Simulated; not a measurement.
# The crystal structure of Mg₂P₂O₇

Mg₂P₂O₇ (space group C2/m, No. 12), a = 6.374 Å, b = 8.199 Å, c = 4.470 Å and β = 103.3°. Cell and atoms were relaxed with LDA.

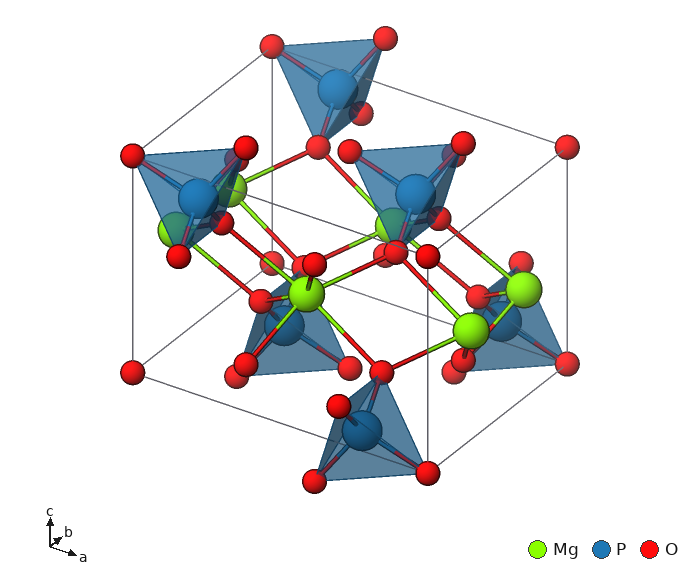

The P atoms sit inside the shaded polyhedra. Thin lines mark the conventional cell. Atoms beyond the cell are drawn where they complete the neighbours of those inside.

Around each Mg lie six O, four at 2.02–2.03 Å and two at 2.19 Å. Around each P lie four O, at the corners of a tetrahedron, 1.52–1.57 Å away. The PO₄ tetrahedra share corners with one another. Taken together, the bonds run through the whole crystal in three dimensions.

With 2 formula units in a cell of 227.3 Å³ the density is 3.25 g/cm³. The structure is taken as given: this run doesn't tell whether it is the form that the compound takes at room conditions.

Run time: 4.4 min on 1 thread of Arm Neoverse N1, shared host (cell relaxation, LDA, Mg2P2O7, 11 atoms, k-mesh 6×6×6, cutoff 420 eV).
